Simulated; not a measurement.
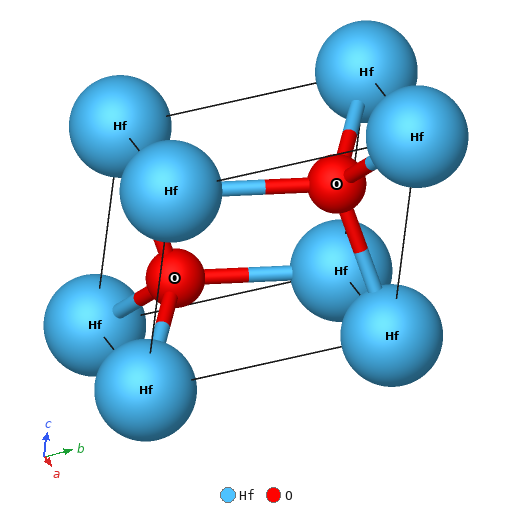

System: HfO₂, space group Fm-3m (No. 225). The picture shows the cell.

Starting cell:
```
CELL_PARAMETERS angstrom
0.00000 2.55750 2.55750
2.55750 0.00000 2.55750
2.55750 2.55750 0.00000
ATOMIC_POSITIONS crystal
Hf 0.00000 0.00000 0.00000
O 0.75000 0.75000 0.75000
O 0.25000 0.25000 0.25000
```

Computed with an electronic-structure code: Born effective charges by linear response at the zone centre, in units of the proton charge, Cartesian axes of the given cell; plane-wave DFT, no spin polarisation. Level: LDA.

| setting | value |
| --- | --- |
| k mesh | 9×9×9 |
| occupations | fixed |
| potentials | built-in PAW |
| wave cutoff | 420 eV |
| density cutoff | 1680 eV |
| program settings | xc grid level 2, xc grid task field_response |

Describe the result: the mean Born effective charge of each atom. The cases: Hf; O 1; O 2.

The largest in size is that of Hf, 5.56 e, and the charges add up to 0.00 e. The charges are isotropic.

| atom | mean Born effective charge (e) |
| --- | --- |
| Hf | 5.56 |
| O 1 | −2.78 |
| O 2 | −2.78 |

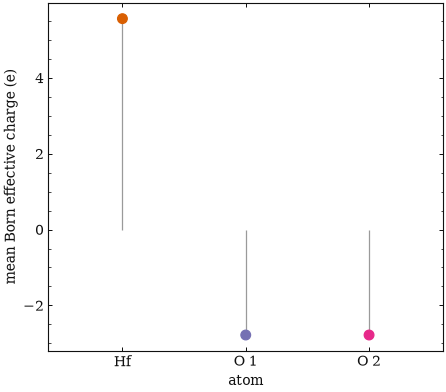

Caveats: spin-orbit coupling left out, heavy elements.

Cost: the run behind this (3 atoms in its input) took 13 s on 2 threads of AMD EPYC 7B13 (Zen 3), with a peak memory of 0.51 GiB. Command: `dft run input.yaml --threads 2 --pin off --max-ram 5120MiB --backend cpu --events-out ev --progress --plain --runs-dir out`. The host was shared, and the program was a development build.
